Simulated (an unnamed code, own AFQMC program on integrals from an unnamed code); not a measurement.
# CHGe (doublet): quantum Monte Carlo beside coupled cluster at scale of all distances = 0.892, cc-pVDZ, part 2 of 2

unnamed code, Gaussian basis, and an in-house AFQMC program on its integrals; all values are calculated; cc-pVDZ, frozen cores. Earlier steps stand in the parts before.

## (9) CCSDT(Q) on UHF

in.yaml reads:

```yaml
crystal:
  periodic: [false, false, false]
  atoms:
    - {symbol: Ge, position_ang: [0.000000, 0.000000, 0.071596]}
    - {symbol: C, position_ang: [0.000000, 0.000000, -1.518042]}
    - {symbol: H, position_ang: [0.000000, 0.000000, 1.446446]}
basis:
  gaussian: {orbitals: cc-pVDZ}
magnetization: {spin_polarized: true, initial_magnetization: 1}
correlation: {method: ccsdt_q, electrons: outside_noble_gas}
```

Command:

```sh
> dft run in.yaml --threads 1 --pin off --events-out ev --progress --plain --max-ram 1382MiB
```

Standard output:

```text
Functional definition: HF
  name "HF"
  cite "Fock, Z. Phys. 61, 126 (1930) doi:10.1007/BF01340294"
  parent pbe
  exchange = exact_x
  correlation = 0
871 factors; integrals over basis functions are off by at most 1.9e-7 eV
mean field evaluation 1: about -57509.7025 eV, gradient 1.7e1 eV
mean field evaluation 2: about -57509.7059 eV, gradient 1.7e1 eV
mean field evaluation 4: about -57511.6505 eV, gradient 1.8e0 eV
mean field evaluation 8: about -57511.7287 eV, gradient 1.4e-1 eV
mean field evaluation 16: about -57511.7546 eV, gradient 2.2e-2 eV
mean field evaluation 32: about -57511.7582 eV, gradient 5.7e-2 eV
mean field evaluation 64: about -57511.7243 eV, gradient 1.6e-5 eV
mean field evaluation 96: about -57511.7460 eV, gradient 2.6e-1 eV
mean field evaluation 128: about -57511.6478 eV, gradient 3.1e0 eV
mean field evaluation 160: about -57512.3665 eV, gradient 1.2e0 eV
mean field evaluation 192: about -57511.7539 eV, gradient 4.6e-2 eV
mean field evaluation 224: about -57509.2960 eV, gradient 1.1e1 eV
mean field evaluation 256: about -57511.6095 eV, gradient 1.5e0 eV
mean field evaluation 288: about -57511.7510 eV, gradient 9.2e-2 eV
mean field evaluation 320: about -57511.7547 eV, gradient 3.4e-4 eV
mean field evaluation 352: about -57501.4347 eV, gradient 1.4e1 eV
mean field evaluation 384: about -57508.7947 eV, gradient 7.1e0 eV
mean field evaluation 416: about -57511.8208 eV, gradient 1.5e0 eV
mean field evaluation 448: about -57511.3079 eV, gradient 5.4e-1 eV
mean field evaluation 480: about -57511.3268 eV, gradient 1.3e0 eV
mean field evaluation 512: about -57511.3272 eV, gradient 1.3e0 eV
mean field evaluation 544: about -57508.7081 eV, gradient 5.7e-1 eV
mean field evaluation 576: about -57508.3584 eV, gradient 1.4e-1 eV
mean field evaluation 608: about -57508.3655 eV, gradient 1.8e-3 eV
mean field evaluation 640: about -57507.4854 eV, gradient 1.8e-1 eV
mean field evaluation 672: about -57507.9790 eV, gradient 2.5e-3 eV
mean field evaluation 704: about -57507.1642 eV, gradient 6.3e-1 eV
mean field evaluation 736: about -57511.7550 eV, gradient 7.3e-2 eV
mean field evaluation 768: about -57508.6941 eV, gradient 5.7e-1 eV
mean field evaluation 800: about -57508.6930 eV, gradient 5.8e-1 eV
mean field evaluation 832: about -57507.2683 eV, gradient 6.6e0 eV
mean field evaluation 864: about -57511.7503 eV, gradient 1.1e-1 eV
mean field evaluation 896: about -57508.3384 eV, gradient 6.4e-1 eV
mean field evaluation 928: about -57506.9691 eV, gradient 8.7e0 eV
mean field evaluation 960: about -57508.3590 eV, gradient 2.3e-4 eV
mean field evaluation 992: about -57511.6988 eV, gradient 1.5e0 eV
mean field -57512.40796676 eV, -2113.5420094682 hartree, gradient 2.0e-6 eV, S^2 1.701289; 14 other end points of the search recorded, 0 dependent functions left out
determinant -57512.40796676 eV, -2113.5420094682 hartree, with singles and doubles -57517.66653383 eV, -2113.7352582435 hartree
determinant -57511.75884232 eV, -2113.5181545849 hartree, with singles and doubles -57517.57601008 eV, -2113.7319315571 hartree
determinant -57511.75466473 eV, -2113.5180010616 hartree, with singles and doubles -57517.56224093 eV, -2113.7314255503 hartree
determinant -57511.75109508 eV, -2113.5178698793 hartree, with singles and doubles -57517.60455659 eV, -2113.7329806220 hartree
determinant -57511.74842410 eV, -2113.5177717226 hartree, with singles and doubles -57517.56048086 eV, -2113.7313608687 hartree
determinant -57511.72431616 eV, -2113.5168857721 hartree, with singles and doubles -57517.56771259 eV, -2113.7316266301 hartree
determinant -57508.97325234 eV, -2113.4157860414 hartree, with singles and doubles -57513.81897445 eV, -2113.5938630442 hartree
determinant -57512.40796676 eV, -2113.5420094682 hartree, with singles and doubles -57517.69129435 eV, -2113.7361681761 hartree
determinant -57511.75884232 eV, -2113.5181545849 hartree, with singles and doubles -57517.56612718 eV, -2113.7315683671 hartree
determinant -57511.75466473 eV, -2113.5180010616 hartree, with singles and doubles -57517.56547884 eV, -2113.7315445411 hartree
determinant -57511.75109508 eV, -2113.5178698793 hartree, with singles and doubles -57517.69295403 eV, -2113.7362291679 hartree
determinant -57511.74842410 eV, -2113.5177717226 hartree, with singles and doubles -57517.58401040 eV, -2113.7322255635 hartree
determinant -57511.72431616 eV, -2113.5168857721 hartree, with singles and doubles -57517.56776422 eV, -2113.7316285274 hartree
15 core orbitals not correlated: weight in the atoms' cores, before any rotation towards them, 0.994 or more for the frozen orbitals, at most 0.004 for the correlated occupied ones
reference -57512.40796676 eV, -2113.5420094682 hartree; 5, 4 occupied and 26, 27 virtual orbitals, 871 factors
second order -3.93887899 eV of doubles, -0.00000000 eV of singles
cycle   1  -4.40996461 eV  change   -4.7e-1 eV  update   1.1e-1
cycle   2  -4.88692433 eV  change   -4.8e-1 eV  update   6.8e-2
cycle   3  -5.35644646 eV  change   -4.7e-1 eV  update   6.0e-2
cycle   4  -5.49381011 eV  change   -1.4e-1 eV  update   3.7e-2
cycle   5  -5.57860225 eV  change   -8.5e-2 eV  update   1.9e-2
cycle   6  -5.62995272 eV  change   -5.1e-2 eV  update   1.1e-2
cycle   7  -5.62966336 eV  change    2.9e-4 eV  update   7.0e-3
cycle   8  -5.65653552 eV  change   -2.7e-2 eV  update   5.0e-3
cycle   9  -5.66845525 eV  change   -1.2e-2 eV  update   2.7e-3
cycle  10  -5.66255842 eV  change    5.9e-3 eV  update   1.3e-3
cycle  11  -5.66409456 eV  change   -1.5e-3 eV  update   6.1e-4
cycle  12  -5.66437388 eV  change   -2.8e-4 eV  update   2.8e-4
cycle  13  -5.66435654 eV  change    1.7e-5 eV  update   1.2e-4
cycle  14  -5.66446061 eV  change   -1.0e-4 eV  update   5.4e-5
cycle  15  -5.66432565 eV  change    1.3e-4 eV  update   2.6e-5
cycle  16  -5.66427456 eV  change    5.1e-5 eV  update   1.1e-5
cycle  17  -5.66427927 eV  change   -4.7e-6 eV  update   6.0e-6
cycle  18  -5.66428034 eV  change   -1.1e-6 eV  update   3.1e-6
cycle  19  -5.66428031 eV  change    2.8e-8 eV  update   1.7e-6
cycle  20  -5.66427503 eV  change    5.3e-6 eV  update   1.2e-6
cycle  21  -5.66427298 eV  change    2.0e-6 eV  update   4.7e-7
cycle  22  -5.66427316 eV  change   -1.8e-7 eV  update   2.4e-7
perturbative correction -0.03972417 eV, -0.0014598362 hartree
Total energy: -57518.11196408 eV, -2113.7516275035 hartree
```

It took 20 s on 1 thread of Intel Xeon 6975P-C (Granite Rapids), shared host.

From the report: ⟨S²⟩ of the determinant 1.701 (pure doublet: 0.75); correlation -5.7040 eV; T1 0.110; largest double amplitude 0.16. The determinant is far from a pure spin state, so its energy mixes those of several spin states (harmless only where they are near-degenerate, as at dissociation).

## (10) Phaseless AFQMC, single-determinant trial on UHF

It reads the integrals that the CCSD(T) run on this determinant wrote.

Command:

```sh
> afqmc ham --method phaseless --trial hf --walkers 120 --populations 1 --least-time 40 --time-step 0.005 --steps-per-block 20 --equilibration-blocks 112 --max-blocks 600 --target-error 0.00108 --factor-cut 1e-05 --start spin_pure --seed 3274 --taylor-order 6
```

Standard output:

```text
orbitals 31  electrons 5 4  factors 241 of 504
reference energy -2113.54200234 Eh
CCSD correlation -0.19415801 Eh in 14 cycles, weight of the determinant in the CISD state 0.7171
energy of the start -2113.562475 Eh
 block  time / (1/Eh)  mean weight  energy / Eh
     1     0.100  1.0018  -2113.594063
     2     0.200  1.0010  -2113.622556
     3     0.300  1.0022  -2113.642457
     4     0.400  0.9999  -2113.661868
     5     0.500  1.0014  -2113.674409
     6     0.600  0.9999  -2113.682740
     7     0.700  1.0002  -2113.691166
     8     0.800  1.0010  -2113.717489
     9     0.900  1.0005  -2113.716273
    10     1.000  1.0002  -2113.720671
    18     1.800  1.0014  -2113.747142
    35     3.500  0.9983  -2113.756709
    52     5.200  0.9997  -2113.740909
    69     6.900  1.0005  -2113.789824
    86     8.600  1.0000  -2113.776726
   103    10.300  0.9985  -2113.750856
   120    12.000  1.0001  -2113.767534
   137    13.700  0.9986  -2113.765804
   154    15.400  0.9995  -2113.752476
   171    17.100  1.0011  -2113.766055
   188    18.800  0.9973  -2113.753722
   205    20.500  0.9994  -2113.735218
   222    22.200  1.0008  -2113.750104
   239    23.900  0.9992  -2113.757120
   256    25.600  0.9988  -2113.717148
   273    27.300  0.9997  -2113.732201
   290    29.000  1.0000  -2113.726371
   307    30.700  0.9998  -2113.731960
   324    32.400  1.0005  -2113.737558
   341    34.100  0.9982  -2113.744041
   358    35.800  1.0010  -2113.766352
   375    37.500  0.9996  -2113.736932
   392    39.200  0.9989  -2113.736184
   409    40.900  1.0001  -2113.780772
   426    42.600  1.0001  -2113.731081
   443    44.300  0.9996  -2113.768278
   460    46.000  0.9997  -2113.729769
   477    47.700  1.0005  -2113.737510
   494    49.400  1.0007  -2113.728807
   511    51.100  0.9995  -2113.760596
   528    52.800  0.9990  -2113.763504
   545    54.500  0.9994  -2113.749083
   562    56.200  1.0000  -2113.838576
   579    57.900  1.0009  -2113.754540
   596    59.600  1.0001  -2113.764264
   613    61.300  1.0003  -2113.735124
   630    63.000  1.0004  -2113.740233
   647    64.700  0.9999  -2113.743581
   664    66.400  1.0005  -2113.756818
   681    68.100  1.0005  -2113.755972
   698    69.800  1.0007  -2113.780477
blocks merged  error / Eh  count
     1  0.000876  600
     2  0.001180  300
     4  0.001585  150
     8  0.002050  75
    16  0.002473  37
    32  0.002956  18
    64  0.003237  9
energy -2113.754712 +/- 0.002956 Eh
```

Energy -57518.1959 ± 0.0804 eV. Caveats: constraint bias not in the error; error above the target.

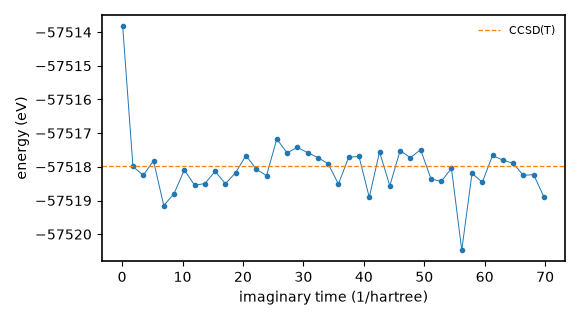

Block energies along the walk.

## (11) Phaseless AFQMC, CISD trial on UHF (settings varied)

It reads the integrals that the CCSD(T) run on this determinant wrote.

Command:

```sh
> afqmc ham --method phaseless --trial cisd --walkers 40 --populations 1 --least-time 40 --time-step 0.0025 --steps-per-block 50 --equilibration-blocks 80 --max-blocks 480 --target-error 0.00072 --factor-cut 1e-05 --start spin_pure --seed 7124 --release-times 0.5,1,2 --release-step 0.02 --release-every 8 --taylor-order 6
```

Standard output:

```text
orbitals 31  electrons 5 4  factors 241 of 504
reference energy -2113.54200234 Eh
CCSD correlation -0.19415801 Eh in 14 cycles, weight of the determinant in the CISD state 0.7171
energy of the start -2113.693804 Eh
 block  time / (1/Eh)  mean weight  energy / Eh
     1     0.125  1.0000  -2113.702596
     2     0.250  0.9998  -2113.710523
     3     0.375  0.9995  -2113.717049
     4     0.500  1.0001  -2113.725052
     5     0.625  0.9999  -2113.731247
     6     0.750  0.9998  -2113.730106
     7     0.875  1.0004  -2113.736300
     8     1.000  0.9997  -2113.731527
     9     1.125  0.9997  -2113.733888
    10     1.250  1.0010  -2113.740171
    15     1.875  0.9995  -2113.755939
    29     3.625  0.9998  -2113.750514
    43     5.375  0.9997  -2113.764865
    57     7.125  0.9998  -2113.750365
    71     8.875  1.0008  -2113.758284
    85    10.625  0.9998  -2113.746525
    99    12.375  0.9996  -2113.766182
   113    14.125  0.9995  -2113.753172
   127    15.875  0.9997  -2113.741719
   141    17.625  0.9986  -2113.746289
   155    19.375  0.9995  -2113.757890
   169    21.125  1.0007  -2113.729176
   183    22.875  0.9999  -2113.740597
   197    24.625  0.9999  -2113.748743
   211    26.375  0.9988  -2113.746918
   225    28.125  0.9994  -2113.746582
   239    29.875  1.0006  -2113.767699
   253    31.625  1.0006  -2113.759460
   267    33.375  0.9994  -2113.760843
   281    35.125  1.0005  -2113.764924
   295    36.875  0.9996  -2113.742605
   309    38.625  0.9987  -2113.755155
   323    40.375  0.9989  -2113.750628
   337    42.125  0.9998  -2113.737443
   351    43.875  0.9997  -2113.744612
   365    45.625  0.9994  -2113.756741
   379    47.375  0.9999  -2113.771032
   393    49.125  1.0000  -2113.741547
   407    50.875  1.0009  -2113.761318
   421    52.625  1.0006  -2113.745016
   435    54.375  0.9995  -2113.760353
   449    56.125  1.0001  -2113.749174
   463    57.875  1.0007  -2113.745970
   477    59.625  1.0014  -2113.742776
   491    61.375  0.9998  -2113.745607
   505    63.125  1.0016  -2113.755527
   519    64.875  0.9997  -2113.744720
   533    66.625  1.0000  -2113.735714
   547    68.375  0.9996  -2113.749614
blocks merged  error / Eh  count
     1  0.000446  480
     2  0.000576  240
     4  0.000727  120
     8  0.000864  60
    16  0.000869  30
    32  0.000856  15
released: time / (1/Eh)  energy / Eh  error  mean overlap
  0.50  -2113.748884  0.001795  1.0110
  1.00  -2113.753226  0.001527  0.9825
  2.00  -2113.753508  0.001589  0.9871
energy -2113.750781 +/- 0.000869 Eh
```

Energy -57518.0889 ± 0.0236 eV. Caveats: constraint bias not in the error.

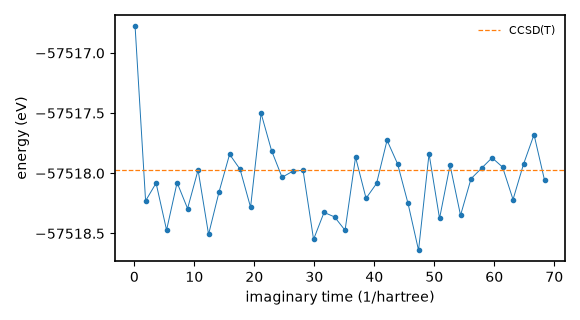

Block energies along the walk.

## (12) Phaseless AFQMC, single-determinant trial on UHF (settings varied)

It reads the integrals that the CCSD(T) run on this determinant wrote.

Command:

```sh
> afqmc ham --method phaseless --trial hf --walkers 80 --populations 1 --least-time 40 --time-step 0.04 --steps-per-block 50 --equilibration-blocks 2 --max-blocks 10 --target-error 0.00072 --factor-cut 1e-05 --start determinant --seed 1181 --taylor-order 8
```

Standard output:

```text
orbitals 31  electrons 5 4  factors 241 of 504
reference energy -2113.54200234 Eh
CCSD correlation -0.19415801 Eh in 14 cycles, weight of the determinant in the CISD state 0.7171
energy of the start -2113.542002 Eh
 block  time / (1/Eh)  mean weight  energy / Eh
     1     2.000  1.0289  -2113.707431
     2     4.000  1.0026  -2113.769456
     3     6.000  1.0060  -2113.766667
     4     8.000  1.0004  -2113.727761
     5    10.000  0.9985  -2113.730907
     6    12.000  0.9942  -2113.734970
     7    14.000  1.0037  -2113.733204
     8    16.000  0.9836  -2113.711502
     9    18.000  1.0038  -2113.748711
    10    20.000  0.9878  -2113.729916
    11    22.000  1.0066  -2113.721600
    12    24.000  1.0079  -2113.754303
no energy: too few blocks
```

No energy. The run doesn't count as converged.

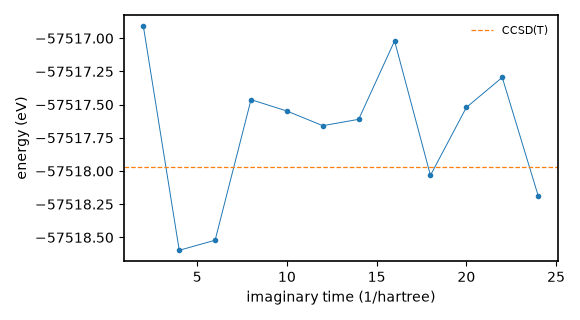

Block energies along the walk.

## (13) All levels side by side

On the UHF determinant, counted from CCSDT(Q) (a yardstick, not exact):

```tsv
level	energy (eV)	from CCSDT(Q) (meV)	statistical error (meV)
HF	-57512.4078	+5704.2	
MP2	-57516.3466	+1765.3	
CCSD	-57517.6911	+420.9	
CCSD(T)	-57517.9702	+141.8	
CCSDT(Q)	-57518.1120	0.0	
Phaseless AFQMC, single-determinant trial, step 0.005, 120 walkers	-57518.1959	-83.9	80.4
Phaseless AFQMC, CISD trial, step 0.0025, 40 walkers	-57518.0889	+23.0	23.6
```

The functionals' totals stand on their own zeros and serve differences with other points: PBE -57553.304 eV; r2SCAN -57562.307 eV; PBE0 -57554.664 eV; B3LYP -57564.471 eV; wB97M-V -57559.578 eV; B2PLYP -57550.667 eV.

## (14) Summary of results

The summary covers parts 1 to 2.

| quantity | value |
| --- | --- |
| CCSD(T) on UHF from CCSDT(Q) | +141.8 meV |
| Phaseless AFQMC, single-determinant trial on UHF from CCSDT(Q) | -83.9 ± 80.4 meV |

Error bars are statistical and leave out the constraint, the time step and what remains of the start.
